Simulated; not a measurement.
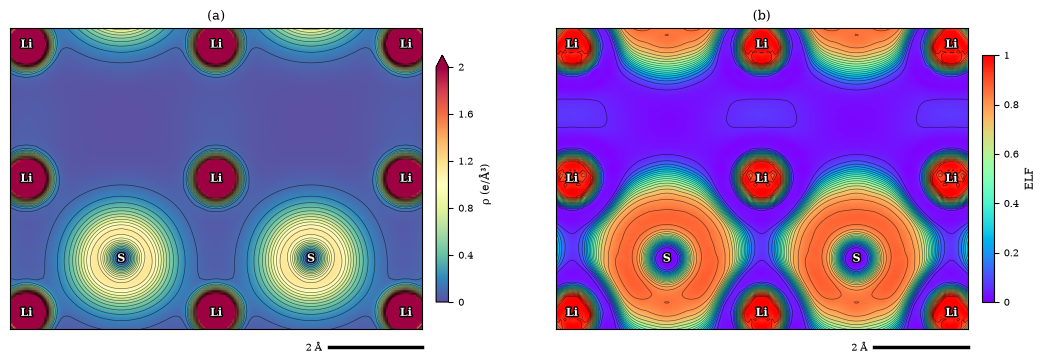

Figure 1: Li₂S. (a) valence electron density; (b) electron localisation function on the (100) plane of the conventional cell.

Space group I4mm; changed on purpose from its base cell (mode 6 frozen in at -0.193 Å, equal normal strain along x, y and z +0.0083); not relaxed (largest force 1.0 eV/Å).

Theory: DFT r2SCAN, scalar-relativistic, plane waves, PAW.

### What do the fields say about this system?

Atoms in the plane: Li and S.
Li–S (2.33 Å): ρ is about 0.37 e/Å³ halfway; the ELF peaks at about 0.90 in the valence shell of S, 0.9 Å from its nucleus, and falls to about 0.05 next to Li: a largely ionic contact.
Li–S (2.66 Å): ρ at the midpoint is about 0.22 e/Å³; the ELF peaks at about 0.85 in the valence shell of S, 0.9 Å from its nucleus, and falls to about 0 next to Li: a largely ionic contact.
Between the atoms the lowest density in this plane is 0.01 e/Å³.
The features right at Li lie inside the PAW spheres, where the map follows smoothed inner orbitals and isn't to be read closely.

### Metal or insulator at this level of theory?

It is gapped, with a Kohn–Sham gap of 3.7 eV on the k-point mesh, an upper bound to the gap of this method.

The r2SCAN single point behind this (3 atoms in its input) needed 10 s (wall time) on one thread of Arm Neoverse V1, with a peak memory of 0.47 GiB. The command was `dft run input.yaml --threads 1 --pin off --max-ram 2048MiB --backend cpu --events-out ev --progress --plain --runs-dir out`. The host was shared, so the time is rough. The program was a development build.
